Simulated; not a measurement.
# Structure: YCl₃ monolayer

YCl₃ monolayer; a = 6.979 Å in the plane. The picture shows the structure after relaxing cell and atoms with PBE.

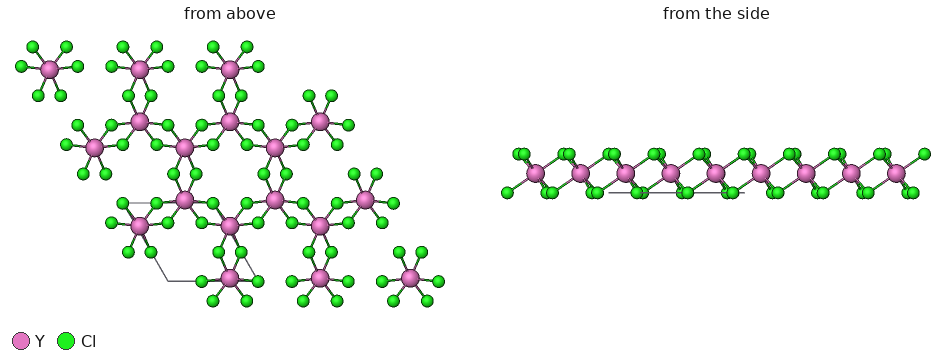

From bottom to top the planes hold Cl, Y, Cl, and the layer measures 3.00 Å from the lowest to the highest nuclei. Around each Y lie six Cl, at the corners of a distorted octahedron, 2.66 Å away. Seen from above, the upper and lower neighbours of Y show at different places, turned by about 60°, which tells the octahedron from a prism.

The run (cell relaxation, PBE, YCl3, 8 atoms, k-mesh 6×6×1, cutoff 420 eV) took 52 s on 4 threads of Arm Neoverse V1, shared host.
